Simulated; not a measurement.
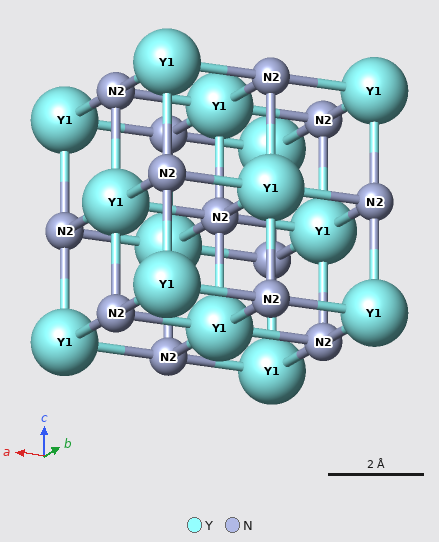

The structure as given in the input (ball-and-stick view of the cell 4 times as large as that of the calculation, set on its symmetry axes, seen at an oblique angle; atoms are numbered from 1 in the order of the input). An atom can appear more than once, as a periodic image.

# Run report: YN, geometry relaxation

The run: geometry relaxation of YN (Fm-3m, 2 atoms in the cell). Method and program: DFT, r2SCAN, PAW with the program's default frozen-core files, scalar-relativistic, no spin polarisation.

The structure derives from an entry of the Crystallography Open Database. It belongs to a series of runs on one base structure; here: cell and atoms relaxed, PAW files. Figures and captions count atoms from 1; the log counts them from 0 in places.

Input:
```yaml
crystal:
  lattice:
    - [0.0, 2.4385, 2.4385]
    - [2.4385, 0.0, 2.4385]
    - [2.4385, 2.4385, 0.0]
  atoms:
    - { symbol: "Y", position: [0.0, 0.0, 0.0] }
    - { symbol: "N", position: [0.5, 0.5, 0.5] }
kpoints:
  mp_grid: { grid: [10, 10, 10] }
scf:
  occupations: { method: fermi_dirac, width: 0.02 }
hamiltonian:
  xc: r2scan
  pseudopotentials: { kind: paw }
output:
  forces: true
  stress: true
relax:
  f_tol: 0.005
  max_steps: 50
  cell: {}
```

Command:
```bash
dft run input.yaml --threads 1 --pin off --max-ram 2048MiB --backend cpu --events-out ev --progress --plain --runs-dir out
```

Log:
```
Engine: dft, aarch64-unknown-linux-gnu
Pseudopotentials: kind: paw
Pseudopotential: Y, paw, valence charge 11, recommended cutoff 500 eV (meta_gga), Y.paw
Pseudopotential: N, paw, valence charge 5, recommended cutoff 500 eV (meta_gga), N.paw
Functional definition: r2SCAN
  parameter k0 = 0.174
  parameter k1 = 0.065
  parameter a1 = 4.9479
  exchange = r2scan_x(k0 = k0, k1 = k1, a1 = a1)
  correlation = r2scan_c
Crystal: 2 atoms, lattice volume = 29.000 Å³
Basis set: ecut = 500 eV, 725 PW (Γ), exchange–correlation on 108×108×108 points (64 copies of the dense FFT grid, shifted against one another)
Bands: 12, of which v1, the nominal top of the filled ones, is band 8 counted from 1 (7 counted from 0)
Symmetry: 48 space group operations
Space group: Fm-3m (ITA 225), of the structure as read, at distance tolerance 3.1e-5 Å
k-points: 47 of 1000
Non-local potential: Y, projectors of the file, l = 0: 3, l = 1: 2, l = 2: 2, l = 3: 1
Non-local potential: N, projectors of the file, l = 0: 2, l = 1: 2, l = 2: 1
PAW form: soft (Blöchl's): semilocal exchange-correlation on the pseudo side does not see the compensation charge
PAW frozen core: Y, regenerated for the run's functional (the file was generated under x = pbe(κ = 0.804, μ = 0.2195149727645171), c = pbe(β = 0.06672455060314922))
PAW frozen core: N, regenerated for the run's functional (the file was generated under x = pbe(κ = 0.804, μ = 0.2195149727645171), c = pbe(β = 0.06672455060314922))
PAW one-centre angular grid: Y, 590 points (default); XC on 160 Gauss nodes
PAW one-centre angular grid: N, 302 points (default); XC on 160 Gauss nodes
Initial density: superposition of atomic densities (neutral atoms: chi_scale 0, normalization atom), corrected by the library's trained network
Initial wavefunctions: pseudopotential atomic-orbital guess
Functional: x = r2scan, c = r2scan; τ floored in thin density (d = 2e-4 eV/Å³)
SCF iter   1: F=—  HF=-4248.418952 eV  |F-HF|=—  |Δ(HF+E_count)|=         —  Δρ=1.14e-2  dr2=5.47e-2  dr2_τ=9.23e-2  ethr=1.77e-3  ⟨swp⟩=6.0  Hψ=3046  notcnv=0
preconditioner: auto → none  [insulator: Δε(μ)=0.706 eV  Ē_g=18.020 eV  σ=0.020 eV  W_gap=1.00  n_scr=8 (ndim 8)  ℏωp=25.8 eV  f_vac=0.000  D(μ)=0.00/eV (n_scr^D=0)  ε∞_Penn≈3.0]
SCF iter   2: F=—  HF=-4248.479161 eV  |F-HF|=—  |Δ(HF+E_count)|=   6.02e-2  Δρ=1.02e-2  dr2=2.19e-2  dr2_τ=5.54e-3  ethr=3.42e-4  ⟨swp⟩=2.0  Hψ=1318  notcnv=0
SCF iter   3: F=—  HF=-4248.474811 eV  |F-HF|=—  |Δ(HF+E_count)|=   4.35e-3  Δρ=3.35e-3  dr2=2.13e-3  dr2_τ=1.39e-4  ethr=1.37e-4  ⟨swp⟩=2.0  Hψ=902  notcnv=0
SCF iter   4: F=—  HF=-4248.474675 eV  |F-HF|=—  |Δ(HF+E_count)|=   1.36e-4  Δρ=1.12e-3  dr2=4.05e-4  dr2_τ=4.00e-5  ethr=1.33e-5  ⟨swp⟩=2.0  Hψ=898  notcnv=0
SCF iter   5: F=—  HF=-4248.474603 eV  |F-HF|=—  |Δ(HF+E_count)|=   7.21e-5  Δρ=3.95e-4  dr2=5.73e-5  dr2_τ=1.14e-6  ethr=2.53e-6  ⟨swp⟩=2.0  Hψ=635  notcnv=0
SCF iter   6: F=—  HF=-4248.474589 eV  |F-HF|=—  |Δ(HF+E_count)|=   1.35e-5  Δρ=2.01e-5  dr2=1.19e-7  dr2_τ=1.54e-8  ethr=3.58e-7  ⟨swp⟩=2.0  Hψ=699  notcnv=0
SCF iter   7: F=-4248.474589 eV  HF=-4248.474589 eV  |F-HF|=4.79e-9  |Δ(HF+E_count)|=   2.64e-8  Δρ=4.36e-6  dr2=7.22e-9  dr2_τ=6.79e-10  ethr=6.25e-10  ⟨swp⟩=4.1  Hψ=1705  notcnv=0
SCF 1 converged in 7 iterations: F = -4248.474589 eV  dr2 = 7.22e-9
  greatest PAW one-centre occupation: 0.996 electrons in one spin orbital (limit 2), on the Y atom at site 0 (counted from 0), in its partial waves of l = 0
relax step   1: F+E_penalty+E_count = -4248.47458933 eV  Δ(F+E_penalty+E_count) = +0.000e0 eV  max|allowed force component| = 3.195e-29 eV/Å  Δτ_max = 0.0000 Å  P = +1.999 GPa  Ω = 29.000 Å³  (7 SCF iters, dr2 threshold 1.00e-7 eV, accepted)
Crystal: 2 atoms, lattice volume = 29.722 Å³
Basis set: ecut = 500 eV, 749 PW (Γ), exchange–correlation on 108×108×108 points (64 copies of the dense FFT grid, shifted against one another)
Initial density: handed on by an earlier stage of this run
Initial wavefunctions: those handed on with the density
iter 1 solved again at ethr=1.28e-5 eV; its pass at ethr=3.10e-3 eV (dr2=2.04e-3 eV) is discarded
SCF iter   1: F=—  HF=-4248.464717 eV  |F-HF|=—  |Δ(HF+E_count)|=         —  Δρ=2.43e-3  dr2=2.05e-3  dr2_τ=6.88e-3  ethr=1.28e-5  ⟨swp⟩=1.0  Hψ=4069  notcnv=0
automatic band count: iteration 1 solves 11 bands in place of 12: the levels show a gap, and the empty bands left out lie too high to hold charge; the band table lists the bands solved (type scf.n_extra_bands for more)
preconditioner: auto → none  [insulator: Δε(μ)=0.577 eV  Ē_g=17.300 eV  σ=0.020 eV  W_gap=1.00  n_scr=8 (ndim 8)  ℏωp=25.5 eV  f_vac=0.000  D(μ)=0.00/eV (n_scr^D=0)  ε∞_Penn≈3.2]
SCF iter   2: F=—  HF=-4248.473846 eV  |F-HF|=—  |Δ(HF+E_count)|=   9.13e-3  Δρ=1.51e-3  dr2=7.14e-4  dr2_τ=1.85e-4  ethr=1.28e-5  ⟨swp⟩=2.0  Hψ=1036  notcnv=0
SCF iter   3: F=—  HF=-4248.473712 eV  |F-HF|=—  |Δ(HF+E_count)|=   1.35e-4  Δρ=4.85e-4  dr2=8.27e-5  dr2_τ=6.51e-6  ethr=4.46e-6  ⟨swp⟩=2.0  Hψ=727  notcnv=0
SCF iter   4: F=—  HF=-4248.473715 eV  |F-HF|=—  |Δ(HF+E_count)|=   2.89e-6  Δρ=1.99e-4  dr2=1.09e-5  dr2_τ=1.30e-6  ethr=5.17e-7  ⟨swp⟩=2.1  Hψ=714  notcnv=0
SCF iter   5: F=—  HF=-4248.473714 eV  |F-HF|=—  |Δ(HF+E_count)|=   1.01e-6  Δρ=6.91e-5  dr2=1.21e-6  dr2_τ=4.16e-8  ethr=6.81e-8  ⟨swp⟩=2.1  Hψ=637  notcnv=0
SCF iter   6: F=-4248.473714 eV  HF=-4248.473714 eV  |F-HF|=5.72e-8  |Δ(HF+E_count)|=   3.44e-8  Δρ=1.68e-5  dr2=9.05e-8  dr2_τ=3.43e-9  ethr=1.25e-9  ⟨swp⟩=4.2  Hψ=1651  notcnv=0
SCF 2 converged in 6 iterations: F = -4248.473714 eV  dr2 = 9.05e-8
relax step   2: F+E_penalty+E_count = -4248.47371352 eV  Δ(F+E_penalty+E_count) = +8.758e-4 eV  max|allowed force component| = 3.340e-29 eV/Å  Δτ_max = 0.0000 Å  P = -2.160 GPa  Ω = 29.722 Å³  energy of the carried Pulay correction = -3.168e-4 eV  (6 SCF iters, dr2 threshold 2.00e-7 eV, rejected (line search))
Crystal: 2 atoms, lattice volume = 29.343 Å³
iter 1 solved again at ethr=3.85e-6 eV; its pass at ethr=3.10e-3 eV (dr2=6.16e-4 eV) is discarded
SCF iter   1: F=—  HF=-4248.473993 eV  |F-HF|=—  |Δ(HF+E_count)|=         —  Δρ=1.25e-3  dr2=5.27e-4  dr2_τ=1.84e-3  ethr=3.85e-6  ⟨swp⟩=2.5  Hψ=4016  notcnv=0
automatic band count: iteration 1 solves 11 bands in place of 12: the levels show a gap, and the empty bands left out lie too high to hold charge; the band table lists the bands solved (type scf.n_extra_bands for more)
preconditioner: auto → none  [insulator: Δε(μ)=0.593 eV  Ē_g=17.372 eV  σ=0.020 eV  W_gap=1.00  n_scr=8 (ndim 8)  ℏωp=25.6 eV  f_vac=0.000  D(μ)=0.00/eV (n_scr^D=0)  ε∞_Penn≈3.2]
SCF iter   2: F=—  HF=-4248.476538 eV  |F-HF|=—  |Δ(HF+E_count)|=   2.55e-3  Δρ=7.55e-4  dr2=1.70e-4  dr2_τ=4.55e-5  ethr=3.29e-6  ⟨swp⟩=2.0  Hψ=1034  notcnv=0
SCF iter   3: F=—  HF=-4248.476508 eV  |F-HF|=—  |Δ(HF+E_count)|=   2.99e-5  Δρ=2.54e-4  dr2=2.21e-5  dr2_τ=1.84e-6  ethr=1.06e-6  ⟨swp⟩=2.0  Hψ=697  notcnv=0
SCF iter   4: F=—  HF=-4248.476509 eV  |F-HF|=—  |Δ(HF+E_count)|=   7.03e-7  Δρ=9.89e-5  dr2=2.76e-6  dr2_τ=3.27e-7  ethr=1.38e-7  ⟨swp⟩=2.0  Hψ=705  notcnv=0
SCF iter   5: F=—  HF=-4248.476508 eV  |F-HF|=—  |Δ(HF+E_count)|=   6.30e-7  Δρ=3.19e-5  dr2=2.64e-7  dr2_τ=8.55e-9  ethr=1.72e-8  ⟨swp⟩=2.1  Hψ=631  notcnv=0
SCF iter   6: F=—  HF=-4248.476510 eV  |F-HF|=—  |Δ(HF+E_count)|=   1.50e-6  Δρ=7.11e-6  dr2=1.68e-8  dr2_τ=5.49e-10  ethr=1.65e-9  ⟨swp⟩=2.1  Hψ=659  notcnv=0
SCF iter   7: F=—  HF=-4248.476510 eV  |F-HF|=—  |Δ(HF+E_count)|=   1.07e-9  Δρ=1.65e-6  dr2=8.49e-10  dr2_τ=4.64e-11  ethr=1.05e-10  ⟨swp⟩=2.2  Hψ=683  notcnv=0
SCF iter   8: F=-4248.476510 eV  HF=-4248.476510 eV  |F-HF|=3.64e-12  |Δ(HF+E_count)|=  2.09e-11  Δρ=1.95e-7  dr2=1.10e-11  dr2_τ=6.49e-13  ethr=1.00e-12  ⟨swp⟩=4.1  Hψ=2509  notcnv=0
SCF 3 converged in 8 iterations: F = -4248.476510 eV  dr2 = 1.10e-11
relax step   3: F+E_penalty+E_count = -4248.47650997 eV  Δ(F+E_penalty+E_count) = -1.921e-3 eV  max|allowed force component| = 1.841e-29 eV/Å  Δτ_max = 0.0000 Å  P = -0.040 GPa  Ω = 29.343 Å³  energy of the carried Pulay correction = -1.513e-4 eV  (8 SCF iters, accepted)
Initial wavefunctions: pseudopotential atomic-orbital guess (no wavefunctions were taken with the density)
iter 1 solved again at ethr=9.20e-8 eV; its pass at ethr=3.10e-3 eV (dr2=1.47e-5 eV) is discarded
SCF iter   1: F=—  HF=-4248.476661 eV  |F-HF|=—  |Δ(HF+E_count)|=         —  Δρ=2.88e-5  dr2=2.44e-8  dr2_τ=1.86e-7  ethr=9.20e-8  ⟨swp⟩=3.2  Hψ=4702  notcnv=0
preconditioner: auto → none  [insulator: Δε(μ)=0.582 eV  Ē_g=17.906 eV  σ=0.020 eV  W_gap=1.00  n_scr=8 (ndim 8)  ℏωp=25.6 eV  f_vac=0.000  D(μ)=0.00/eV (n_scr^D=0)  ε∞_Penn≈3.1]
SCF iter   2: F=—  HF=-4248.476662 eV  |F-HF|=—  |Δ(HF+E_count)|=   2.04e-7  Δρ=1.46e-5  dr2=7.57e-9  dr2_τ=9.63e-9  ethr=1.52e-10  ⟨swp⟩=2.2  Hψ=884  notcnv=0
SCF iter   3: F=—  HF=-4248.476662 eV  |F-HF|=—  |Δ(HF+E_count)|=   1.67e-8  Δρ=6.90e-6  dr2=1.52e-8  dr2_τ=1.77e-9  ethr=4.73e-11  ⟨swp⟩=2.7  Hψ=892  notcnv=0
SCF iter   4: F=—  HF=-4248.476662 eV  |F-HF|=—  |Δ(HF+E_count)|=   3.01e-9  Δρ=5.27e-7  dr2=4.70e-11  dr2_τ=2.43e-11  ethr=4.73e-11  ⟨swp⟩=2.0  Hψ=738  notcnv=0
SCF iter   5: F=-4248.476662 eV  HF=-4248.476662 eV  |F-HF|=3.64e-12  |Δ(HF+E_count)|=  3.46e-11  Δρ=2.32e-7  dr2=4.06e-12  dr2_τ=1.90e-12  ethr=1.00e-12  ⟨swp⟩=5.3  Hψ=2098  notcnv=0
SCF 4 converged in 5 iterations: F = -4248.476662 eV  dr2 = 4.06e-12
relax step   4: F+E_penalty+E_count = -4248.47666167 eV  Δ(F+E_penalty+E_count) = -1.517e-4 eV  max|allowed force component| = 2.406e-29 eV/Å  Δτ_max = 0.0000 Å  P = -0.039 GPa  Ω = 29.343 Å³  stress off target by 3.95e-2 GPa  SCF on the basis re-selected at this cell (its energy is not comparable with the rows above)  (5 SCF iters)
```

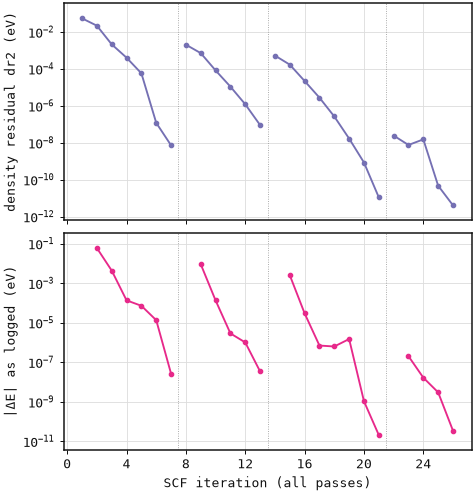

Convergence of the self-consistent field: density residual dr2 and size of the energy change against the SCF iteration. The dotted lines part the SCF passes of the relaxation: geometry steps, rejected trials and re-solves on a re-selected basis. The passes take 7, 6, 8 and 5 iterations.

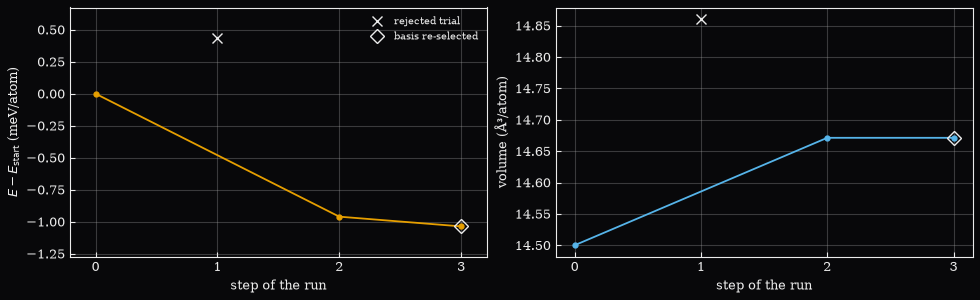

Progress of the relaxation, step by step (the first geometry is step 0 here and step 1 in the log). The atoms keep their places relative to the cell (all moves are under 0.005 Å). The energy falls by 1.0 meV per atom in 2 geometry steps. All forces vanish by symmetry, so only the cell relaxes. The pressure goes from 2.00 to −0.04 GPa. The line search rejected the trial step at point 1 (counted from 0) and went back. A last SCF at the same geometry on a re-selected plane-wave basis shifts the energy by −0.1 meV per atom.

```
basis re-selected at this cell: Δ(F+E_penalty+E_count) = -1.517e-4 eV, ΔP = +0.001 GPa vs the last step (what re-selecting the basis moved, of the pressure what is left beyond the Pulay correction that the steps carried, after the strain that the cell walked since its last selection, with what the two solves' SCF thresholds leave and, on support functions, any second-order correction that the steps lacked; it is no measure of the basis error at this ecutwfc). This SCF's stress stands 3.95e-2 GPa from its target on what of the cell is left free (relax.cell.stress_tol is 5.00e-2 GPa) and its largest allowed force component is 2.41e-29 eV/Å (relax.f_tol is 5.00e-3 eV/Å): within both
SCF converged after 5 iterations
Free energy (F): -4248.476662 eV
Harris-Foulkes:  -4248.476662 eV  (|F-HF|=3.64e-12)
Internal energy: -4248.476662 eV  (E = F + TS)
E sigma→0 (E₀):  -4248.476662 eV
Fermi energy:    12.068607 eV
--- Per-component energies (eV) ---
  E_band       = -61.942174
  E_kinetic    = 437.575912
  E_local      = -605.998228  (includes V_loc(G=0)·N_el)
  E_nonlocal   = 93.926819
  E_hartree    = 186.999329
  E_xc         = -230.248721
  E_vxc        = -310.029842  (∫ρ·V_xc dr)
  E_paw        = -2969.929095  (= ΣΔE_a)
  E_vpaw       = -68.430930  (= ΣTr[D̂ρ^β])
  E_aug_tail   = 0.000019  (compensation charges beyond the density's cutoff)
  E_vtau       = 17.015391  (kinetic-family band-sum trace: ∫τ·v_τ [+ j·A + Jᵃ·Aᵃ] dr)
  E_ewald      = -1160.619179
  E_core_change = -0.183518  (= ΣΔE_core)
  E_smearing   = -0.000000  (= −TS)
  E_closure    = 0.000000  (closes the sum)
  Σ components = -4248.476662   (vs F -4248.476662, Δ=0.00e0)
--- Forces (eV/Å), atoms counted from 1 ---
  atom   1  Y     -0.00000000     0.00000000    -0.00000000
  atom   2  N      0.00000000    -0.00000000     0.00000000
  max |Σ_I F_I| component: 4.02e-29 eV/Å
--- Stress (GPa, compression-positive) ---
       -0.039452      -0.000000      -0.000000
       -0.000000      -0.039452      -0.000000
       -0.000000      -0.000000      -0.039452
  P = ⅓ Tr σ = -0.0395 GPa (-0.395 kbar)
--- Relaxed structure (3 steps of the walk, 2 accepted, 1 SCFs on fresh bases) ---
  F+E_penalty+E_count = -4248.47666167 eV   max|allowed force component| = 2.406e-29 eV/Å   (the final SCF, on the basis selected at the relaxed cell)
  cell:  # Å, volume = 29.3425 Å³
    - [9.171669659212062e-34, 2.4480620588560194, 2.4480620588560194]
    - [2.4480620588560194, 6.114446439474708e-34, 2.4480620588560194]
    - [2.4480620588560194, 2.4480620588560194, 7.133520846053826e-34]
  atoms:
    - { symbol: Y, position: [2.876085544097568e-47, -3.035088647348491e-47, -3.549510451983828e-47] }
    - { symbol: N, position: [0.49999999999999994, 0.49999999999999994, 0.49999999999999994] }
```

Trajectory as extended XYZ (Å, eV, eV/Å), 4 frames, from step=1 to step=4:
```
2
Lattice="0.0000 2.4385 2.4385 2.4385 0.0000 2.4385 2.4385 2.4385 0.0000" Properties=species:S:1:pos:R:3:forces:R:3 step=1 energy=-4248.47459 pressure_GPa=2.00
Y     0.0000    0.0000    0.0000    0.0000   0.0000   0.0000
N     2.4385    2.4385    2.4385    0.0000   0.0000   0.0000
2
Lattice="0.0000 2.4586 2.4586 2.4586 0.0000 2.4586 2.4586 2.4586 0.0000" Properties=species:S:1:pos:R:3:forces:R:3 step=2 energy=-4248.47371 pressure_GPa=-2.16 accepted=F
Y     0.0000    0.0000    0.0000    0.0000   0.0000   0.0000
N     2.4586    2.4586    2.4586    0.0000   0.0000   0.0000
2
Lattice="0.0000 2.4481 2.4481 2.4481 0.0000 2.4481 2.4481 2.4481 0.0000" Properties=species:S:1:pos:R:3:forces:R:3 step=3 energy=-4248.47651 pressure_GPa=-0.04
Y     0.0000    0.0000    0.0000    0.0000   0.0000   0.0000
N     2.4481    2.4481    2.4481    0.0000   0.0000   0.0000
2
Lattice="0.0000 2.4481 2.4481 2.4481 0.0000 2.4481 2.4481 2.4481 0.0000" Properties=species:S:1:pos:R:3:forces:R:3 step=4 energy=-4248.47666 pressure_GPa=-0.04
Y     0.0000    0.0000    0.0000    0.0000   0.0000   0.0000
N     2.4481    2.4481    2.4481    0.0000   0.0000   0.0000
```

Key numbers:

- outcome: converged
- space group (tolerance 0.01 Å): Fm-3m (225)
- electrons treated: 16
- free energy: −4248.4767 eV
- Fermi energy: 12.069 eV
- pressure: −0.04 GPa
- final volume: 29.34 Å³
- largest force (length of the vector) at the end: under 0.001 eV/Å
- final cell: a = 3.462 Å, b = 3.462 Å, c = 3.462 Å, α = 60.00°, β = 60.00°, γ = 60.00°
- hardware: 1 thread of Arm Neoverse V1, 24 GiB of memory available, shared host
- wall time: 11 s
- peak memory: 0.38 GiB
